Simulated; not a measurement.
# Geometry relaxation of Ti12C (part 1 of 2)

Ti12C (slab, 13 atoms in the cell), computed with DFT PBE, scalar-relativistic, plane waves, PAW, PAW set soft_1, no spin polarisation.

The structure derives from an entry of the Crystallography Open Database. The input holds or restrains some coordinates. Forces given for the steps count only the free coordinates. Figures and captions count atoms from 1; the log counts them from 0 in places.

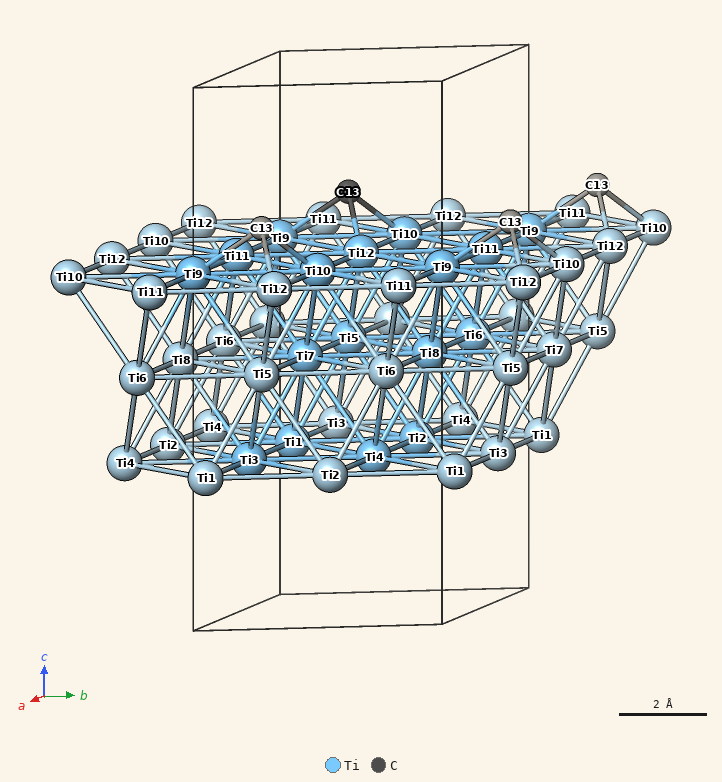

*The starting structure (ball-and-stick view of the cell of the calculation, with the vacuum cut short, seen slightly off an axis; neighbours outside the cell are drawn fainter; atoms are numbered from 1 in the order of the input). An atom can appear more than once, as a periodic image.*

Input
```yaml
crystal:
  lattice:
    - [5.815089385, 0.0, 0.0]
    - [-2.9075446925, 5.0360151327, 0.0]
    - [0.0, 0.0, 19.9935258504]
  atoms:
    - { symbol: Ti, position: [0.3333333333, 0.1666666667, 0.2000647625] }
    - { symbol: Ti, position: [0.3333333333, 0.6666666667, 0.2000647625] }
    - { symbol: Ti, position: [0.8333333333, 0.1666666667, 0.2000647625] }
    - { symbol: Ti, position: [0.8333333333, 0.6666666667, 0.2000647625] }
    - { symbol: Ti, position: [0.1666666667, 0.3333333333, 0.3124429301] }
    - { symbol: Ti, position: [0.1666666667, 0.8333333333, 0.3124429301] }
    - { symbol: Ti, position: [0.6666666667, 0.3333333333, 0.3124429301] }
    - { symbol: Ti, position: [0.6666666667, 0.8333333333, 0.3124429301] }
    - { symbol: Ti, position: [0.0, 0.0, 0.4248138079] }
    - { symbol: Ti, position: [0.0, 0.5, 0.4248138079] }
    - { symbol: Ti, position: [0.5, 0.0, 0.4248138079] }
    - { symbol: Ti, position: [0.5, 0.5, 0.4248138079] }
    - { symbol: C, position: [0.1666666667, 0.3333333333, 0.482832589] }
basis:
  ecutwfc: 420
kpoints:
  mp_grid: { grid: [6, 6, 1] }
hamiltonian:
  xc: pbe
  pseudopotentials: { kind: paw, paw: { folder: soft_1 } }
scf:
  occupations: { method: gaussian, width: 0.1 }
output:
  forces: true
  eigenvalues: true
  write_density: true
  write_potential: true
  elf: true
  volumetric_format: npy
relax:
  adjacent_minimum: "off"
  f_tol: 0.025
  max_steps: 16
  constraints:
    - { sites: [0, 1, 2, 3, 4, 5, 6, 7, 8, 9, 10, 11] }
    - { sites: [12], fix: xy }
efield:
  axis: 3
  dipole_correction: true
  ramp_width: 0.04
```

Run as:
```bash
dft run input.yaml --threads 2 --pin off --max-ram 6144MiB --backend cpu --events-out ev --progress --plain --runs-dir out
```

What the program printed
```
Engine: dft, x86_64-unknown-linux-gnu
Pseudopotentials: kind: paw
Pseudopotential: Ti, paw, valence charge 12, recommended cutoff 420 eV (normal), [file]
Pseudopotential: C, paw, valence charge 4, recommended cutoff 420 eV (normal), [file]
Functional definition: PBE
  parameter kappa = 0.804
  parameter beta = 0.06672455060314922
  exchange = pbe_x(kappa = kappa, mu = beta*pi^2/3)
  correlation = pbe_c(beta = beta)
Crystal: 13 atoms, lattice volume = 585.508 Å³
Basis set: ecut = 420 eV, 11479 PW (Γ), exchange–correlation on 80×80×270 points (8 copies of the dense FFT grid, shifted against one another)
Bands: 89, of which v1, the nominal top of the filled ones, is band 74 counted from 1 (73 counted from 0)
Symmetry: 6 space group operations
Space group: P3m1 (ITA 156), of the structure as read, at distance tolerance 8.4e-5 Å
k-points: 7 of 36 (time reversal used)
Non-local potential: Ti, projectors of the file, l = 0: 3, l = 1: 2, l = 2: 3, l = 3: 1
Non-local potential: C, projectors of the file, l = 0: 2, l = 1: 2, l = 2: 1
PAW form: soft (Blöchl's): semilocal exchange-correlation on the pseudo side does not see the compensation charge
PAW one-centre angular grid: Ti, 590 points (default); XC on 64 Gauss nodes
PAW one-centre angular grid: C, 110 points (default); XC on 64 Gauss nodes
Initial density: superposition of atomic densities (neutral atoms: chi_scale 0, normalization atom)
Initial wavefunctions: pseudopotential atomic-orbital guess
Functional: x = pbe(κ = 0.804, μ = 0.2195149727645171), c = pbe(β = 0.06672455060314922)
SCF iter   1: F=—  HF=-30252.684151 eV  |F-HF|=—  |Δ(HF+E_count)|=         —  Δρ=6.52e-2  dr2=1.62e2  ethr=3.10e-3  p=-0.000 e·Å  D=-1.45e-6 V/Å  ΔV_dip=0.00 eV  dr2_dipole=1.88e1  V_vac-E_F(+/−)=8.13/8.13 eV  ⟨swp⟩=10.6  Hψ=3161  notcnv=0
efield: sawtooth ramp at fractional position 0.8214 (placed from the atoms, in the widest stretch of the axis that holds none; the zero of the levels goes with the place), width 0.0400; the density the first Hamiltonian is built on has a dipole p = -0.000 e·Å; the dipole correction subtracts the counter field D = -1.45e-6 V/Å, which shifts the + side's vacuum level by +0.00 eV against the − side's; the planar-averaged density in the ramp window peaks in size at 1.5e-6 e/Å³
preconditioner: auto → LDOS  [metal: Δε(μ)=0.004 eV  Ē_g=3.185 eV  σ=0.100 eV  W_gap=0.02  n_scr=84 (ndim 8)  ℏωp=11.1 eV  f_vac=0.538  D(μ)=16.19/eV (n_scr^D=98)  β→1.0]
SCF iter   2: F=—  HF=-30252.231028 eV  |F-HF|=—  |Δ(HF+E_count)|=   4.53e-1  Δρ=6.61e-2  dr2=2.60e2  ethr=3.10e-3  p=-0.627 e·Å  D=-1.94e-1 V/Å  ΔV_dip=3.87 eV  dr2_dipole=7.40e1  V_vac-E_F(+/−)=4.70/0.82 eV  ⟨swp⟩=9.1  Hψ=2610  notcnv=0  defer=28
SCF iter   3: F=—  HF=-30239.305714 eV  |F-HF|=—  |Δ(HF+E_count)|=    1.29e1  Δρ=1.27e-2  dr2=4.42e0  ethr=3.10e-3  p=-0.154 e·Å  D=-4.76e-2 V/Å  ΔV_dip=0.95 eV  dr2_dipole=1.73e0  V_vac-E_F(+/−)=5.77/4.82 eV  ⟨swp⟩=5.6  Hψ=1617  notcnv=0  defer=27
SCF iter   4: F=—  HF=-30239.292472 eV  |F-HF|=—  |Δ(HF+E_count)|=   1.32e-2  Δρ=4.05e-3  dr2=1.66e-1  ethr=2.98e-3  p=-0.075 e·Å  D=-2.30e-2 V/Å  ΔV_dip=0.46 eV  dr2_dipole=1.02e-2  V_vac-E_F(+/−)=5.37/4.91 eV  ⟨swp⟩=4.6  Hψ=1028  notcnv=0  defer=25
SCF iter   5: F=—  HF=-30239.281874 eV  |F-HF|=—  |Δ(HF+E_count)|=   1.06e-2  Δρ=1.76e-3  dr2=3.11e-2  ethr=1.12e-4  p=-0.078 e·Å  D=-2.40e-2 V/Å  ΔV_dip=0.48 eV  dr2_dipole=2.64e-3  V_vac-E_F(+/−)=5.20/4.72 eV  ⟨swp⟩=3.9  Hψ=1043  notcnv=0  defer=26
SCF iter   6: F=—  HF=-30239.284624 eV  |F-HF|=—  |Δ(HF+E_count)|=   2.75e-3  Δρ=6.81e-4  dr2=4.64e-3  ethr=2.10e-5  p=-0.074 e·Å  D=-2.30e-2 V/Å  ΔV_dip=0.46 eV  dr2_dipole=1.20e-4  V_vac-E_F(+/−)=5.15/4.69 eV  ⟨swp⟩=2.3  Hψ=825  notcnv=0  defer=24
SCF iter   7: F=—  HF=-30239.285989 eV  |F-HF|=—  |Δ(HF+E_count)|=   1.37e-3  Δρ=3.42e-4  dr2=1.53e-3  ethr=3.13e-6  p=-0.077 e·Å  D=-2.39e-2 V/Å  ΔV_dip=0.48 eV  dr2_dipole=1.54e-6  V_vac-E_F(+/−)=5.12/4.64 eV  ⟨swp⟩=2.3  Hψ=822  notcnv=0  defer=24
SCF iter   8: F=—  HF=-30239.286128 eV  |F-HF|=—  |Δ(HF+E_count)|=   1.39e-4  Δρ=1.24e-4  dr2=2.27e-4  ethr=1.03e-6  p=-0.079 e·Å  D=-2.45e-2 V/Å  ΔV_dip=0.49 eV  dr2_dipole=2.60e-7  V_vac-E_F(+/−)=5.10/4.61 eV  ⟨swp⟩=2.0  Hψ=789  notcnv=0  defer=24
SCF iter   9: F=—  HF=-30239.286163 eV  |F-HF|=—  |Δ(HF+E_count)|=   3.53e-5  Δρ=6.51e-5  dr2=8.01e-5  ethr=1.53e-7  p=-0.081 e·Å  D=-2.51e-2 V/Å  ΔV_dip=0.50 eV  dr2_dipole=1.18e-5  V_vac-E_F(+/−)=5.09/4.59 eV  ⟨swp⟩=2.4  Hψ=804  notcnv=0  defer=24
SCF iter  10: F=-30239.286171 eV  HF=-30239.286172 eV  |F-HF|=3.43e-7  |Δ(HF+E_count)|=   8.54e-6  Δρ=1.92e-5  dr2=4.32e-6  ethr=1.06e-8  p=-0.082 e·Å  D=-2.54e-2 V/Å  ΔV_dip=0.51 eV  dr2_dipole=9.32e-7  V_vac-E_F(+/−)=5.09/4.59 eV  ⟨swp⟩=30.1  Hψ=6779  notcnv=0
SCF 1 converged in 10 iterations: F = -30239.286171 eV  dr2 = 4.32e-6
  greatest PAW one-centre occupation: 0.999 electrons in one spin orbital (limit 2), on the Ti atom at site 7 (counted from 0), in its partial waves of l = 0
relax step   1: F+E_penalty+E_count = -30239.28617134 eV  Δ(F+E_penalty+E_count) = +0.000e0 eV  max|allowed force component| = 1.632e0 eV/Å  Δτ_max = 0.0000 Å  (10 SCF iters, dr2 threshold 1.56e-5 eV, accepted)
Initial density: handed on by an earlier stage of this run
Initial wavefunctions: those handed on with the density
iter 1 solved again at ethr=8.54e-5 eV; its pass at ethr=3.10e-3 eV (dr2=1.26e-1 eV) is discarded
SCF iter   1: F=—  HF=-30239.403145 eV  |F-HF|=—  |Δ(HF+E_count)|=         —  Δρ=2.68e-3  dr2=1.37e-1  ethr=8.54e-5  p=-0.082 e·Å  D=-2.54e-2 V/Å  ΔV_dip=0.51 eV  dr2_dipole=1.63e-2  V_vac-E_F(+/−)=5.10/4.59 eV  ⟨swp⟩=2.0  Hψ=1782  notcnv=0  defer=13
efield: sawtooth ramp at fractional position 0.8214 (handed on by an earlier solve), width 0.0400; the density the first Hamiltonian is built on has a dipole p = -0.082 e·Å; the dipole correction subtracts the counter field D = -2.54e-2 V/Å, which shifts the + side's vacuum level by +0.51 eV against the − side's; the planar-averaged density in the ramp window peaks in size at 5.3e-6 e/Å³
preconditioner: auto → LDOS  [metal: Δε(μ)=0.020 eV  Ē_g=2.498 eV  σ=0.100 eV  W_gap=0.11  n_scr=84 (ndim 8)  ℏωp=11.1 eV  f_vac=0.557  D(μ)=24.99/eV (n_scr^D=214)  β→1.0]
SCF iter   2: F=—  HF=-30239.393568 eV  |F-HF|=—  |Δ(HF+E_count)|=   9.58e-3  Δρ=1.72e-3  dr2=3.07e-2  ethr=8.54e-5  p=-0.060 e·Å  D=-1.84e-2 V/Å  ΔV_dip=0.37 eV  dr2_dipole=1.76e-3  V_vac-E_F(+/−)=4.96/4.59 eV  ⟨swp⟩=2.0  Hψ=800  notcnv=0  defer=13
SCF iter   3: F=—  HF=-30239.387606 eV  |F-HF|=—  |Δ(HF+E_count)|=   5.96e-3  Δρ=4.65e-4  dr2=5.10e-3  ethr=2.08e-5  p=-0.067 e·Å  D=-2.06e-2 V/Å  ΔV_dip=0.41 eV  dr2_dipole=7.94e-4  V_vac-E_F(+/−)=5.00/4.59 eV  ⟨swp⟩=2.7  Hψ=953  notcnv=0  defer=13
SCF iter   4: F=—  HF=-30239.387145 eV  |F-HF|=—  |Δ(HF+E_count)|=   4.61e-4  Δρ=2.07e-4  dr2=9.71e-4  ethr=3.45e-6  p=-0.065 e·Å  D=-2.01e-2 V/Å  ΔV_dip=0.40 eV  dr2_dipole=1.68e-4  V_vac-E_F(+/−)=4.99/4.59 eV  ⟨swp⟩=2.1  Hψ=915  notcnv=0  defer=13
SCF iter   5: F=-30239.387062 eV  HF=-30239.387098 eV  |F-HF|=3.59e-5  |Δ(HF+E_count)|=   4.65e-5  Δρ=4.55e-5  dr2=3.63e-5  ethr=6.76e-8  p=-0.064 e·Å  D=-1.98e-2 V/Å  ΔV_dip=0.40 eV  dr2_dipole=1.17e-5  V_vac-E_F(+/−)=4.98/4.58 eV  ⟨swp⟩=21.4  Hψ=6801  notcnv=0
SCF 2 converged in 5 iterations: F = -30239.387062 eV  dr2 = 3.63e-5
  Residual-converged pass: ⟨swp⟩=1.0  Hψ=651  notcnv=0  max |occ|·‖R‖ = 7.0e-9 eV (tolerance 1.0e-8 eV)  dr2=3.63e-5  dr2_onsite=7.41e-7  max |Δocc| = 5.8e-12
  greatest PAW one-centre occupation: 0.999 electrons in one spin orbital (limit 2), on the Ti atom at site 5 (counted from 0), in its partial waves of l = 0
relax step   2: F+E_penalty+E_count = -30239.38706219 eV  Δ(F+E_penalty+E_count) = -1.009e-1 eV  max|allowed force component| = 7.876e-1 eV/Å  Δτ_max = 0.0831 Å  (5 SCF iters, dr2 threshold 1.00e-4 eV, accepted)
SCF iter   1: F=—  HF=-30239.429841 eV  |F-HF|=—  |Δ(HF+E_count)|=         —  Δρ=2.52e-3  dr2=1.19e-1  ethr=7.19e-4  p=-0.064 e·Å  D=-1.98e-2 V/Å  ΔV_dip=0.40 eV  dr2_dipole=1.42e-2  V_vac-E_F(+/−)=4.99/4.59 eV  ⟨swp⟩=2.4  Hψ=1059  notcnv=0  defer=16
efield: sawtooth ramp at fractional position 0.8214 (handed on by an earlier solve), width 0.0400; the density the first Hamiltonian is built on has a dipole p = -0.064 e·Å; the dipole correction subtracts the counter field D = -1.98e-2 V/Å, which shifts the + side's vacuum level by +0.40 eV against the − side's; the planar-averaged density in the ramp window peaks in size at 5.0e-6 e/Å³
preconditioner: auto → LDOS  [metal: Δε(μ)=0.020 eV  Ē_g=2.515 eV  σ=0.100 eV  W_gap=0.11  n_scr=84 (ndim 8)  ℏωp=11.1 eV  f_vac=0.558  D(μ)=24.93/eV (n_scr^D=214)  β→1.0]
SCF iter   2: F=—  HF=-30239.421311 eV  |F-HF|=—  |Δ(HF+E_count)|=   8.53e-3  Δρ=1.52e-3  dr2=2.67e-2  ethr=8.05e-5  p=-0.044 e·Å  D=-1.35e-2 V/Å  ΔV_dip=0.27 eV  dr2_dipole=3.43e-3  V_vac-E_F(+/−)=4.86/4.59 eV  ⟨swp⟩=2.3  Hψ=904  notcnv=0  defer=16
SCF iter   3: F=—  HF=-30239.416655 eV  |F-HF|=—  |Δ(HF+E_count)|=   4.66e-3  Δρ=4.39e-4  dr2=4.75e-3  ethr=1.80e-5  p=-0.051 e·Å  D=-1.57e-2 V/Å  ΔV_dip=0.31 eV  dr2_dipole=6.96e-4  V_vac-E_F(+/−)=4.90/4.59 eV  ⟨swp⟩=2.7  Hψ=901  notcnv=0  defer=16
SCF iter   4: F=—  HF=-30239.416247 eV  |F-HF|=—  |Δ(HF+E_count)|=   4.08e-4  Δρ=1.70e-4  dr2=7.07e-4  ethr=3.21e-6  p=-0.049 e·Å  D=-1.52e-2 V/Å  ΔV_dip=0.30 eV  dr2_dipole=1.66e-4  V_vac-E_F(+/−)=4.89/4.59 eV  ⟨swp⟩=2.4  Hψ=929  notcnv=0  defer=16
SCF iter   5: F=-30239.416203 eV  HF=-30239.416216 eV  |F-HF|=1.32e-5  |Δ(HF+E_count)|=   3.05e-5  Δρ=3.93e-5  dr2=1.81e-5  ethr=2.62e-8  p=-0.049 e·Å  D=-1.50e-2 V/Å  ΔV_dip=0.30 eV  dr2_dipole=4.12e-6  V_vac-E_F(+/−)=4.89/4.59 eV  ⟨swp⟩=22.0  Hψ=6381  notcnv=0
SCF 3 converged in 5 iterations: F = -30239.416203 eV  dr2 = 1.81e-5
  Residual-converged pass: ⟨swp⟩=1.1  Hψ=652  notcnv=0  max |occ|·‖R‖ = 6.9e-9 eV (tolerance 1.0e-8 eV)  dr2=1.81e-5  dr2_onsite=6.03e-7  max |Δocc| = 3.0e-11
  greatest PAW one-centre occupation: 0.999 electrons in one spin orbital (limit 2), on the Ti atom at site 6 (counted from 0), in its partial waves of l = 0
relax step   3: F+E_penalty+E_count = -30239.41620295 eV  Δ(F+E_penalty+E_count) = -2.914e-2 eV  max|allowed force component| = 4.340e-3 eV/Å  Δτ_max = 0.0734 Å  (5 SCF iters, dr2 threshold 3.88e-5 eV, accepted)
iter 1 solved again at ethr=1.19e-8 eV; its pass at ethr=3.10e-3 eV (dr2=1.76e-5 eV) is discarded
SCF iter   1: F=—  HF=-30239.416085 eV  |F-HF|=—  |Δ(HF+E_count)|=         —  Δρ=3.92e-5  dr2=1.76e-5  ethr=1.19e-8  p=-0.049 e·Å  D=-1.50e-2 V/Å  ΔV_dip=0.30 eV  dr2_dipole=3.94e-6  V_vac-E_F(+/−)=4.89/4.59 eV  ⟨swp⟩=1.0  Hψ=1498  notcnv=0
efield: sawtooth ramp at fractional position 0.8214 (handed on by an earlier solve), width 0.0400; the density the first Hamiltonian is built on has a dipole p = -0.049 e·Å; the dipole correction subtracts the counter field D = -1.50e-2 V/Å, which shifts the + side's vacuum level by +0.30 eV against the − side's; the planar-averaged density in the ramp window peaks in size at 5.1e-6 e/Å³
preconditioner: auto → LDOS  [metal: Δε(μ)=0.016 eV  Ē_g=2.508 eV  σ=0.100 eV  W_gap=0.09  n_scr=84 (ndim 8)  ℏωp=11.1 eV  f_vac=0.558  D(μ)=24.65/eV (n_scr^D=214)  β→1.0]
SCF iter   2: F=—  HF=-30239.416222 eV  |F-HF|=—  |Δ(HF+E_count)|=   1.37e-4  Δρ=2.55e-5  dr2=6.30e-6  ethr=1.19e-8  p=-0.049 e·Å  D=-1.50e-2 V/Å  ΔV_dip=0.30 eV  dr2_dipole=6.18e-9  V_vac-E_F(+/−)=4.89/4.59 eV  ⟨swp⟩=2.0  Hψ=959  notcnv=0
SCF iter   3: F=—  HF=-30239.416221 eV  |F-HF|=—  |Δ(HF+E_count)|=   7.67e-7  Δρ=1.10e-5  dr2=1.66e-6  ethr=4.26e-9  p=-0.048 e·Å  D=-1.50e-2 V/Å  ΔV_dip=0.30 eV  dr2_dipole=2.34e-7  V_vac-E_F(+/−)=4.89/4.59 eV  ⟨swp⟩=2.0  Hψ=958  notcnv=0
SCF iter   4: F=—  HF=-30239.416222 eV  |F-HF|=—  |Δ(HF+E_count)|=   2.07e-7  Δρ=4.59e-6  dr2=2.41e-7  ethr=1.12e-9  p=-0.048 e·Å  D=-1.50e-2 V/Å  ΔV_dip=0.30 eV  dr2_dipole=2.60e-8  V_vac-E_F(+/−)=4.89/4.59 eV  ⟨swp⟩=2.0  Hψ=763  notcnv=0
SCF iter   5: F=-30239.416222 eV  HF=-30239.416222 eV  |F-HF|=3.60e-9  |Δ(HF+E_count)|=   7.15e-8  Δρ=1.17e-6  dr2=2.00e-8  ethr=6.76e-11  p=-0.048 e·Å  D=-1.50e-2 V/Å  ΔV_dip=0.30 eV  dr2_dipole=7.96e-10  V_vac-E_F(+/−)=4.89/4.59 eV  ⟨swp⟩=12.1  Hψ=4253  notcnv=0
SCF 4 converged in 5 iterations: F = -30239.416222 eV  dr2 = 2.00e-8
relax step   4: F+E_penalty+E_count = -30239.41622172 eV  Δ(F+E_penalty+E_count) = -1.877e-5 eV  max|allowed force component| = 3.789e-3 eV/Å  Δτ_max = 0.0000 Å  (5 SCF iters, accepted)
```

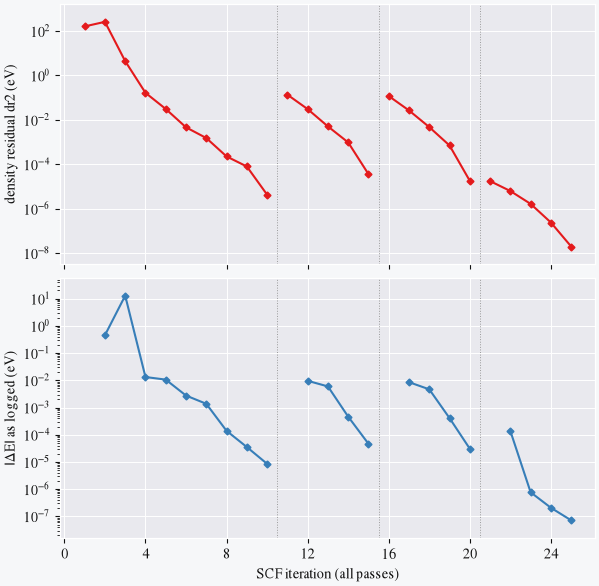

*Convergence of the self-consistent field: density residual dr2 and size of the energy change against the SCF iteration. The dotted lines part the SCF passes of the relaxation: geometry steps, rejected trials and re-solves on a re-selected basis.*

The passes take 10, 5, 5 and 5 iterations.

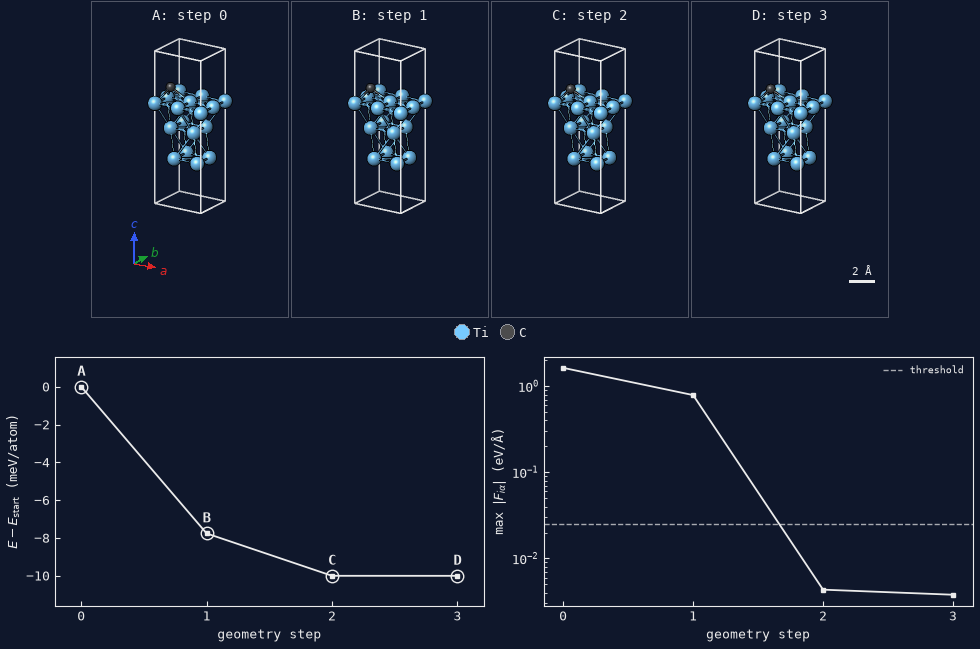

*Frames of the restrained relaxation (ball-and-stick view of the cell of the calculation, with the vacuum cut short, seen slightly off an axis) above the curves, on which the letters mark them (the first geometry is step 0 here and step 1 in the log).*

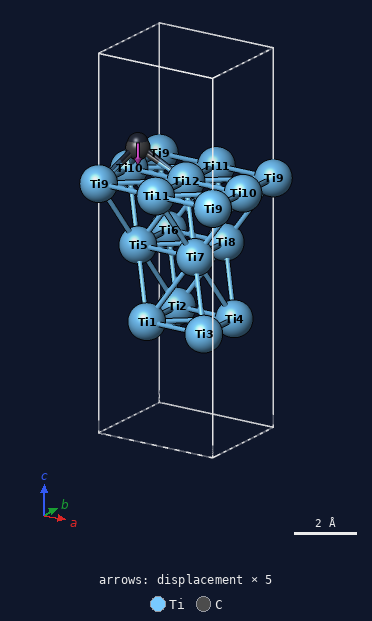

*Start (faint) and end (solid) with the displacements as pink arrows, magnified 5 times (ball-and-stick view of the cell of the calculation, with the vacuum cut short, seen slightly off an axis).*

After 3 geometry steps the energy has fallen by 10.0 meV per atom. The largest force component goes from 1.6 to 0.0038 eV/Å. The largest move is that of C13, 0.16 Å. Ti stays in place. The lattice vectors keep their values. Distances before and after: Ti10–C13 2.040 → 1.956 Å. Among the angles that change: Ti9–C13–Ti10 90.9° → 96.0°. (Atoms are counted from 1 in the order of the input.)

Time and hardware: a run of the PBE relaxation behind this (13 atoms in its input) took 25 s on 2 threads of AMD EPYC 9R45 (Zen 5), with a peak memory of 1.1 GiB. The host was shared, and the program was a development build.
